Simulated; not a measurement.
# CHSi (doublet): the correlation ladder at distance C2–H3 = 2.880 Å, 6-31G, part 2 of 2

Gaussian basis; 6-31G, core rule «outside noble gas», up to 6 orbitals frozen.

### Step 10. CCSDTQ on ROHF

File in.yaml:

```yaml
crystal:
  periodic: [false, false, false]
  atoms:
    - {symbol: Si, position_ang: [0.000000, 0.000000, -2.081634]}
    - {symbol: C, position_ang: [0.000000, 0.000000, -0.399183]}
    - {symbol: H, position_ang: [0.000000, 0.000000, 2.480817]}
basis:
  gaussian: {orbitals: 6-31G}
magnetization: {spin_polarized: false, initial_magnetization: 1}
correlation: {method: ccsdtq, electrons: outside_noble_gas}
```

On the command line:

```sh
$ dft run in.yaml --threads 1 --pin off --events-out ev --progress --plain --max-ram 2393MiB
```

The log of the run, cut to the lines that bear on the results:

```text
Functional definition: HF
  name "HF"
  cite "Fock, Z. Phys. 61, 126 (1930) doi:10.1007/BF01340294"
  parent pbe
[...]
502 factors; integrals over basis functions are off by at most 5.8e-8 eV
[...]
mean field -8897.35975925 eV, -326.9719403052 hartree, gradient 1.9e-6 eV, S^2 0.750000; 7 other end points of the search recorded, 0 dependent functions left out
[...]
determinant -8897.35975925 eV, -326.9719403052 hartree, with singles and doubles -8900.94040267 eV, -327.1035265240 hartree
determinant -8896.95527801 eV, -326.9570758939 hartree, with singles and doubles -8902.31043269 eV, -327.1538741987 hartree
determinant -8895.44336769 eV, -326.9015142145 hartree, with singles and doubles -8902.01549541 eV, -327.1430354534 hartree
determinant -8895.44336769 eV, -326.9015142145 hartree, with singles and doubles -8902.01549635 eV, -327.1430354882 hartree
determinant -8896.95527801 eV, -326.9570758939 hartree, with singles and doubles -8902.31418208 eV, -327.1540119862 hartree
determinant -8895.44336769 eV, -326.9015142145 hartree, with singles and doubles -8902.87739409 eV, -327.1747096457 hartree
determinant -8895.44336769 eV, -326.9015142145 hartree, with singles and doubles -8902.87738856 eV, -327.1747094425 hartree
unrestricted determinant -8899.98133451 eV, -327.0682814191 hartree, S^2 2.2451
6 core orbitals not correlated: weight in the atoms' cores, before any rotation towards them, 1.000 or more for the frozen orbitals, at most 0.000 for the correlated occupied ones
reference -8895.44336769 eV, -326.9015142145 hartree; 5, 4 occupied and 13, 14 virtual orbitals, 502 factors
second order -5.49288178 eV of doubles, -0.02280933 eV of singles
cycle   1  -7.43402416 eV  change    2.2e-6 eV  update   4.9e-2
[...]
cycle  62  -7.73133353 eV  change    2.6e-7 eV  update   1.4e-7
WARN: these amplitudes may be one of several solutions (largest doubles amplitude 0.63, level shift 5.68 eV)
Total energy: -8903.17470122 eV, -327.1856354811 hartree
```

Run time: 1.9 min. Hardware: 1 thread of Arm Neoverse V1, shared host; peak memory 0.45 GiB.

From the report: correlation -7.7313 eV; T1 0.093; largest double amplitude 0.63. The report flags that the cluster equations may have other roots.

### Step 11. CASSCF and MRCISD+Q, 3 electrons in 3 orbitals

in.yaml: that of step 10 with these lines changed.

```diff
@@ -9,2 +9,2 @@
 magnetization: {spin_polarized: false, initial_magnetization: 1}
-correlation: {method: ccsdtq, electrons: outside_noble_gas}
+correlation: {method: fic_mrcisd_q, electrons: outside_noble_gas, active_space: {window: {electrons: 3, orbitals: 3}}}
```

Launched as before.

The log of the run, cut to the lines that bear on the results:

```text
Functional definition: HF
  name "HF"
  cite "Fock, Z. Phys. 61, 126 (1930) doi:10.1007/BF01340294"
  parent pbe
[...]
299 factors; integrals over basis functions are off by at most 9.7e-5 eV
[...]
mean field -8897.35966929 eV, -326.9719369993 hartree, gradient 2.0e-6 eV, S^2 0.750000; 8 other end points of the search recorded, 0 dependent functions left out
reference -8897.35966929 eV, -326.9719369993 hartree; 11, 10 occupied and 13, 14 virtual orbitals, 299 factors
state -8899.38982723 eV, -327.0465439277 hartree
contracted CI cycle   1: correlation 0.00000000 eV, 0.0000000000 hartree, residual 1.15e1 eV
contracted CI cycle   2: correlation -3.03159166 eV, -0.1114089385 hartree, residual 2.64e0 eV
contracted CI cycle   3: correlation -3.27280537 eV, -0.1202733789 hartree, residual 1.20e0 eV
contracted CI cycle   4: correlation -3.31537938 eV, -0.1218379448 hartree, residual 4.82e-1 eV
[...]
contracted CI cycle  11: correlation -2.64895244 eV, -0.0973472065 hartree, residual 4.72e-2 eV
contracted CI cycle  12: correlation -2.64904519 eV, -0.0973506153 hartree, residual 3.48e-2 eV
contracted CI cycle  13: correlation -2.64912606 eV, -0.0973535870 hartree, residual 3.60e-2 eV
contracted CI cycle  14: correlation -2.64918492 eV, -0.0973557502 hartree, residual 2.19e-2 eV
contracted CI cycle  15: correlation -2.64919903 eV, -0.0973562687 hartree, residual 8.86e-3 eV
contracted CI cycle  16: correlation -2.64920117 eV, -0.0973563473 hartree, residual 3.17e-3 eV
contracted CI cycle  17: correlation -2.64920144 eV, -0.0973563570 hartree, residual 1.23e-3 eV
contracted CI cycle  18: correlation -2.64920148 eV, -0.0973563585 hartree, residual 5.35e-4 eV
state -8898.16937519 eV, -327.0016931425 hartree; corrected -8901.19271674 eV, -327.1127988951 hartree
state -8899.38982723 eV, -327.0465439277 hartree; corrected -8903.18975461 eV, -327.1861886833 hartree
[...]
Total energy: -8903.18975461 eV, -327.1861886833 hartree
```

Run time: 1.3 s. Hardware: 1 thread of Arm Neoverse V1, shared host.

From the report: 5 determinants; active occupations 1.22, 1.00, 0.78.

### Step 12. CASSCF and NEVPT2, 3 electrons in 3 orbitals

in.yaml: that of step 11 with these lines changed.

```diff
@@ -9,2 +9,2 @@
 magnetization: {spin_polarized: false, initial_magnetization: 1}
-correlation: {method: fic_mrcisd_q, electrons: outside_noble_gas, active_space: {window: {electrons: 3, orbitals: 3}}}
+correlation: {method: sc_nevpt2, electrons: outside_noble_gas, active_space: {window: {electrons: 3, orbitals: 3}}}
```

Launched as before.

The log of the run, cut to the lines that bear on the results:

```text
Functional definition: HF
  name "HF"
  cite "Fock, Z. Phys. 61, 126 (1930) doi:10.1007/BF01340294"
  parent pbe
[...]
299 factors; integrals over basis functions are off by at most 9.7e-5 eV
[...]
mean field -8897.35966929 eV, -326.9719369993 hartree, gradient 2.0e-6 eV, S^2 0.750000; 8 other end points of the search recorded, 0 dependent functions left out
reference -8897.35966929 eV, -326.9719369993 hartree; 11, 10 occupied and 13, 14 virtual orbitals, 299 factors
state -8899.38982723 eV, -327.0465439277 hartree
state -8899.38982723 eV, -327.0465439277 hartree; corrected -8902.26722435 eV, -327.1522863214 hartree
state -8898.16937519 eV, -327.0016931425 hartree
state -8898.16937519 eV, -327.0016931425 hartree; corrected -8900.22807469 eV, -327.0773489536 hartree
state -8899.38982723 eV, -327.0465439277 hartree; corrected -8902.26722435 eV, -327.1522863214 hartree
[...]
Total energy: -8902.26722435 eV, -327.1522863214 hartree
```

It took 0.75 s on 1 thread of Arm Neoverse V1, shared host.

From the report: 5 determinants; active occupations 1.22, 1.00, 0.78.

### Step 13. CASSCF and MRCISD+Q, 9 electrons in 9 orbitals

in.yaml: that of step 12 with these lines changed.

```diff
@@ -9,2 +9,2 @@
 magnetization: {spin_polarized: false, initial_magnetization: 1}
-correlation: {method: sc_nevpt2, electrons: outside_noble_gas, active_space: {window: {electrons: 3, orbitals: 3}}}
+correlation: {method: fic_mrcisd_q, electrons: outside_noble_gas, active_space: {window: {electrons: 9, orbitals: 9}, shells: [{species: C, l: s, shell: 2}, {species: C, l: p, shell: 2}, {species: H, l: s, shell: 1}, {species: Si, l: s, shell: 3}, {species: Si, l: p, shell: 3}]}}
```

The command is unchanged.

The log of the run, cut to the lines that bear on the results:

```text
Functional definition: HF
  name "HF"
  cite "Fock, Z. Phys. 61, 126 (1930) doi:10.1007/BF01340294"
  parent pbe
[...]
502 factors; integrals over basis functions are off by at most 5.8e-8 eV
[...]
mean field -8897.35975925 eV, -326.9719403052 hartree, gradient 1.9e-6 eV, S^2 0.750000; 6 other end points of the search recorded, 0 dependent functions left out
reference -8897.35975925 eV, -326.9719403052 hartree; 11, 10 occupied and 13, 14 virtual orbitals, 502 factors
state -8902.11745001 eV, -327.1467822161 hartree
contracted CI cycle   1: correlation 0.00000000 eV, 0.0000000000 hartree, residual 6.93e0 eV
contracted CI cycle   2: correlation -0.98133986 eV, -0.0360635746 hartree, residual 1.49e0 eV
contracted CI cycle   3: correlation -1.02441089 eV, -0.0376464058 hartree, residual 3.47e-1 eV
contracted CI cycle   4: correlation -1.02678086 eV, -0.0377335006 hartree, residual 8.45e-2 eV
contracted CI cycle   5: correlation -1.02692451 eV, -0.0377387797 hartree, residual 2.02e-2 eV
contracted CI cycle   6: correlation -1.02693280 eV, -0.0377390844 hartree, residual 5.18e-3 eV
contracted CI cycle   7: correlation -1.02693331 eV, -0.0377391031 hartree, residual 1.28e-3 eV
state -8902.11745001 eV, -327.1467822161 hartree; corrected -8903.17067373 eV, -327.1854874739 hartree
Total energy: -8903.17067373 eV, -327.1854874739 hartree
Checks for a lower state left out: starts, orbital_swaps
```

It took 5 s on 1 thread of Arm Neoverse V1, shared host; peak memory 0.32 GiB.

From the report: 3,960 determinants; active occupations 1.98, 1.93, 1.88, 1.24, 0.97, 0.78, 0.13, 0.06, 0.02.

### Step 14. CASSCF and NEVPT2, 9 electrons in 9 orbitals

File in.yaml:

```yaml
crystal:
  periodic: [false, false, false]
  atoms:
    - {symbol: Si, position_ang: [0.000000, 0.000000, -2.081634]}
    - {symbol: C, position_ang: [0.000000, 0.000000, -0.399183]}
    - {symbol: H, position_ang: [0.000000, 0.000000, 2.480817]}
basis:
  gaussian: {orbitals: 6-31G}
magnetization: {spin_polarized: false, initial_magnetization: 1}
correlation: {method: sc_nevpt2, electrons: outside_noble_gas, active_space: {window: {electrons: 9, orbitals: 9}, shells: [{species: C, l: s, shell: 2}, {species: C, l: p, shell: 2}, {species: H, l: s, shell: 1}, {species: Si, l: s, shell: 3}, {species: Si, l: p, shell: 3}]}}
```

The command is unchanged.

The log of the run, cut to the lines that bear on the results:

```text
Functional definition: HF
  name "HF"
  cite "Fock, Z. Phys. 61, 126 (1930) doi:10.1007/BF01340294"
  parent pbe
[...]
502 factors; integrals over basis functions are off by at most 5.8e-8 eV
[...]
mean field -8897.35975925 eV, -326.9719403052 hartree, gradient 1.9e-6 eV, S^2 0.750000; 6 other end points of the search recorded, 0 dependent functions left out
reference -8897.35975925 eV, -326.9719403052 hartree; 11, 10 occupied and 13, 14 virtual orbitals, 502 factors
state -8902.11745001 eV, -327.1467822161 hartree
state -8902.11745001 eV, -327.1467822161 hartree; corrected -8902.88731905 eV, -327.1750743814 hartree
Total energy: -8902.88731905 eV, -327.1750743814 hartree
Checks for a lower state left out: starts, orbital_swaps
```

Wall time 3.6 s (1 thread of Arm Neoverse V1, shared host).

From the report: 3,960 determinants; active occupations 1.98, 1.93, 1.88, 1.24, 0.97, 0.78, 0.13, 0.06, 0.02.

### Step 15. Full CI

File in.yaml:

```yaml
crystal:
  periodic: [false, false, false]
  atoms:
    - {symbol: Si, position_ang: [0.000000, 0.000000, -2.081634]}
    - {symbol: C, position_ang: [0.000000, 0.000000, -0.399183]}
    - {symbol: H, position_ang: [0.000000, 0.000000, 2.480817]}
basis:
  gaussian: {orbitals: 6-31G}
magnetization: {spin_polarized: false, initial_magnetization: 1}
correlation: {method: fci, electrons: outside_noble_gas}
```

Launched as before.

The log of the run, cut to the lines that bear on the results:

```text
Functional definition: HF
  name "HF"
  cite "Fock, Z. Phys. 61, 126 (1930) doi:10.1007/BF01340294"
  parent pbe
[...]
502 factors; integrals over basis functions are off by at most 5.8e-8 eV
[...]
mean field -8897.35975925 eV, -326.9719403052 hartree, gradient 1.9e-6 eV, S^2 0.750000; 6 other end points of the search recorded, 0 dependent functions left out
[...]
determinant -8897.35975925 eV, -326.9719403052 hartree, with singles and doubles -8900.94040319 eV, -327.1035265432 hartree
determinant -8896.95527801 eV, -326.9570758939 hartree, with singles and doubles -8902.31043252 eV, -327.1538741924 hartree
unrestricted determinant -8899.10186428 eV, -327.0359614845 hartree, S^2 2.9281
6 core orbitals not correlated: weight in the atoms' cores, before any rotation towards them, 1.000 or more for the frozen orbitals, at most 0.000 for the correlated occupied ones
reference -8897.35975925 eV, -326.9719403052 hartree; 5, 4 occupied and 13, 14 virtual orbitals, 502 factors
state -8903.18121834 eV, -327.1858749810 hartree
6 core orbitals not correlated: weight in the atoms' cores, before any rotation towards them, 1.000 or more for the frozen orbitals, at most 0.000 for the correlated occupied ones
state -8903.18147761 eV, -327.1858845089 hartree
Total energy: -8903.18147761 eV, -327.1858845089 hartree
```

It took 5.2 min on 1 thread of Arm Neoverse V1, shared host; peak memory 0.86 GiB.

From the report: 6,554,240 determinants, symmetry B2.

### Step 16. Natural occupations

Natural occupations of the FCI state about the gap (report; correlated orbitals 1 to 10): 1.973, 1.914, 1.863, 1.244, 0.970, 0.771, 0.136, 0.063, 0.028, 0.009. The count of effectively unpaired electrons, Σ n²(2 − n)², is 2.96; a single determinant of this spin has 1.

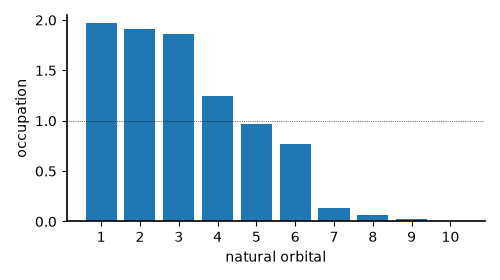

Natural occupations of the FCI state.

### Step 17. Misses and costs

The yardstick is full CI for this spin, exact in this basis with these frozen cores. Rows without a time come out of other runs: HF, MP2 and CCSD of CCSD(T), CCSDT of CCSDT(Q), CASSCF and MRCISD of the multireference runs. The times of RCCSD(T), UCCSD(T) include forces.

Differences are taken before rounding.

```tsv
method	energy from the lowest RHF (kcal/mol)	from FCI (kcal/mol)	time
UHF	-60.45	+73.80	
RMP2	-83.00	+51.25	
UMP2	-104.84	+29.41	
CISD	-82.23	+52.03	0.84 s
RCCSD	-127.24	+7.01	
UCCSD	-129.14	+5.11	
RCCSD(T)	-132.53	+1.73	2.6 s
UCCSD(T)	-131.73	+2.52	4.7 s
BCCD(T)	-131.89	+2.37	2.8 s
RCCSDT	-133.67	+0.59	
UCCSDT	-132.98	+1.27	
CISDTQ	-131.96	+2.29	11 s
RCCSDT(Q)	-134.63	-0.38	11 s
UCCSDT(Q)	-133.55	+0.71	9 s
RCCSDTQ	-134.10	+0.16	1.9 min
CASSCF pair	-46.82	+87.44	
NEVPT2 pair	-113.17	+21.08	0.75 s
MRCISD pair	-123.56	+10.69	
MRCISD+Q pair	-134.44	-0.19	1.3 s
CASSCF valence	-109.72	+24.54	
NEVPT2 valence	-127.47	+6.78	3.6 s
MRCISD valence	-133.40	+0.86	
MRCISD+Q valence	-134.00	+0.25	5 s
FCI	-134.25	0	5.2 min
```

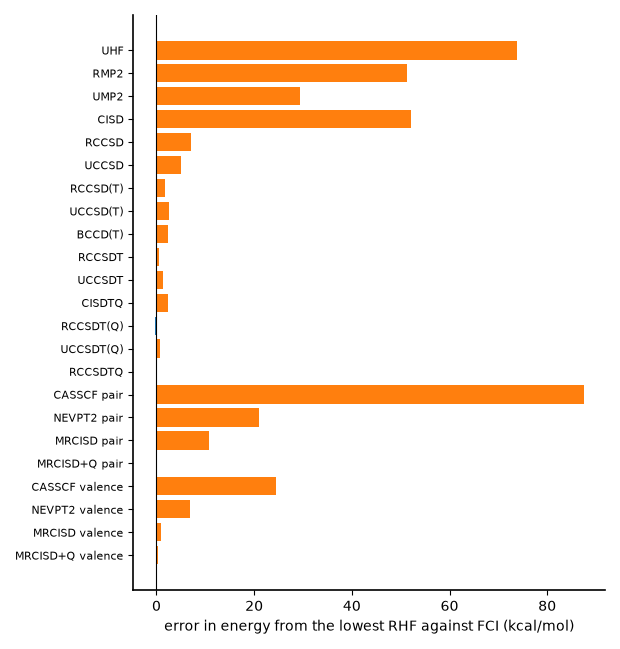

How far each level lands from FCI.

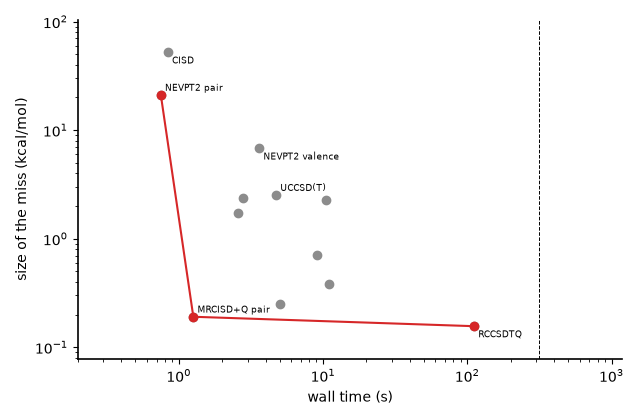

Miss against cost. Red marks the levels that no quicker level drawn beats (of those quicker than the yardstick), and the dashed line is the time of FCI. Only those levels and the largest misses are named. Times are from a shared host.

Left out of the table: RHF (another determinant or state than the rows shown).

The program flags RCCSD(T), BCCD(T), RCCSDT(Q), RCCSDTQ as in doubt (see the logs), so those rows may rest on another solution; read them beside their warnings.

### Step 18. Results

The summary covers parts 1 to 2.

| quantity | value |
| --- | --- |
| FCI below the RHF energy | -5.8218 eV |
| RMP2 from FCI | +51.25 kcal/mol |
| UMP2 from FCI | +29.41 kcal/mol |
| RCCSD from FCI | +7.01 kcal/mol |
| RCCSD(T) from FCI | +1.73 kcal/mol |
| UCCSD(T) from FCI | +2.52 kcal/mol |
| RCCSDT(Q) from FCI | -0.38 kcal/mol |
| UCCSDT(Q) from FCI | +0.71 kcal/mol |
| NEVPT2 pair from FCI | +21.08 kcal/mol |
| MRCISD+Q pair from FCI | -0.19 kcal/mol |
| NEVPT2 valence from FCI | +6.78 kcal/mol |
| levels within 1 kcal/mol (43 meV) | RCCSDT, RCCSDT(Q), UCCSDT(Q), RCCSDTQ, MRCISD+Q pair, MRCISD valence, MRCISD+Q valence |
| T1 diagnostic | 0.244 |
| effectively unpaired electrons | 2.96 |

**Reading.** RCCSD(T) lands +1.73 kcal/mol from the yardstick (1.3 % of the correlation energy). CCSD(T) misses by +1.73 kcal/mol on the restricted determinant and by +2.52 kcal/mol on the unrestricted one; the two need not hold the same state or core. RCCSDT(Q), MRCISD+Q pair fall below full CI, which methods that aren't variational can do. The occupations show strong static correlation (3.0 unpaired electrons where one determinant has 1). Coupled cluster on one determinant still stays close here. Of the multireference levels listed MRCISD+Q pair comes nearest in total energy (-0.19 kcal/mol), which doesn't show that its space is the better one. Coupled cluster took another determinant than the lowest Hartree-Fock one. These misses are within one basis, not against nature; the frozen cores of restricted and unrestricted runs differ, which can shift their rows.

For cost: RCCSDTQ gets within 0.16 kcal/mol in 1.9 min, where FCI took 5.2 min; the quickest level in the cost chart, NEVPT2 pair, takes 0.75 s and misses by 21.08 kcal/mol.
